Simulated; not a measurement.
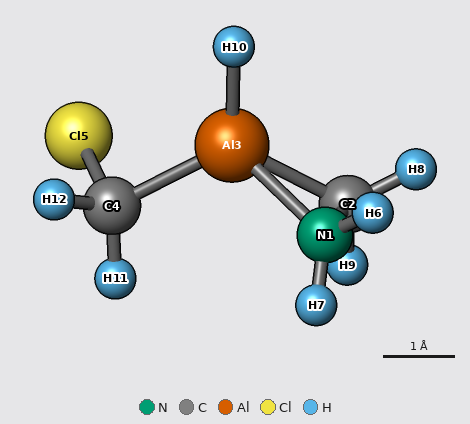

**Figure 1.** The structure (ball-and-stick view, seen at a tilt; atoms are numbered from 1 in the order of the input). Sticks mark near contacts. Bond lengths as drawn: Al–C 1.94 to 1.97 Å, Al–H 1.58 Å, Al–N 2.01 Å, C–Cl 1.81 Å, C–H 1.09 Å, C–N 1.53 Å and H–N 1.01 Å.

## Single-point calculation of C₂H₇AlClN (charge +1)

The run: single-point calculation of C₂H₇AlClN, charge +1, multiplicity 10. Method and program: UHF, rpa/6-31G*.

Some settings of this run were made unusual or wrong on purpose. The geometry comes from this level: PBE0-D4/def2-TZVP.

### Input
```yaml
crystal:
  periodic: [false, false, false]
  atoms:
    - {symbol: N, position_ang: [-0.042064, 1.382187, 0.699102]}
    - {symbol: C, position_ang: [-1.293564, 0.511367, 0.609819]}
    - {symbol: Al, position_ang: [0.303673, -0.588171, 0.490349]}
    - {symbol: C, position_ang: [0.955994, -1.072625, -1.305035]}
    - {symbol: Cl, position_ang: [0.257296, -2.738718, -1.472736]}
    - {symbol: H, position_ang: [0.064579, 1.839155, 1.594286]}
    - {symbol: H, position_ang: [0.026377, 2.077881, -0.030635]}
    - {symbol: H, position_ang: [-1.904933, 0.619421, 1.501950]}
    - {symbol: H, position_ang: [-1.871288, 0.775686, -0.272825]}
    - {symbol: H, position_ang: [0.978740, -1.184466, 1.793240]}
    - {symbol: H, position_ang: [0.568734, -0.494320, -2.144453]}
    - {symbol: H, position_ang: [2.033255, -1.182398, -1.429063]}
basis:
  gaussian: {orbitals: "6-31G*", fitting: {mean_field: def2-universal-jkfit}}
total_charge: 1
magnetization: {spin_polarized: true, initial_magnetization: 9}
hamiltonian: {xc: {name: HF}}
correlation: {method: rpa}
```

Run as:
```bash
dft run in.yaml --threads 4 --pin off --events-out ev --progress --plain --max-ram 10444MiB
```

### The program's output
```
Functional definition: HF
  name "HF"
  cite "Fock, Z. Phys. 61, 126 (1930) doi:10.1007/BF01340294"
  parent pbe
  exchange = exact_x
  correlation = 0
609 factors; integrals over basis functions are off by at most 8.5e-2 eV
mean field evaluation 1: about -22689.4970 eV, gradient 3.7e1 eV
mean field evaluation 2: about -22691.7960 eV, gradient 3.9e1 eV
mean field evaluation 4: about -22700.8669 eV, gradient 3.9e0 eV
mean field evaluation 8: about -22702.1329 eV, gradient 2.1e0 eV
mean field evaluation 16: about -22702.8629 eV, gradient 2.5e-1 eV
mean field evaluation 32: about -22702.7445 eV, gradient 1.0e0 eV
mean field evaluation 64: about -22699.4528 eV, gradient 7.8e0 eV
mean field evaluation 96: about -22702.1333 eV, gradient 2.1e0 eV
mean field evaluation 128: about -22702.8799 eV, gradient 3.3e-5 eV
mean field -22702.87989363 eV, -834.3154475264 hartree, gradient 8.5e-6 eV, S^2 24.782010; 11 other end points of the search recorded, 0 dependent functions left out
13 core orbitals not correlated: weight in the atoms' cores, before any rotation towards them, 1.000 or more for the frozen orbitals, at most 0.000 for the correlated occupied ones
reference -22702.87989363 eV, -834.3154475264 hartree; 19, 10 occupied and 65, 74 virtual orbitals, 609 factors
Total energy: -22719.98289140 eV, -834.9439711016 hartree
```

### What the run reported

```csv
quantity,value
outcome,converged
total energy,−22719.9829 eV
mean-field energy,−22702.8799 eV
⟨S²⟩,24.782
SCF solution under orbital rotations,stable
hardware,"4 threads of Arm Neoverse V2, 23 GiB of memory available, shared host"
wall time,4.3 s (CPU time 15 s)
peak memory,0.2 GiB
```

This input holds a deliberate fault: spin. The program still converged, but the numbers can't be taken as results for the intended system.
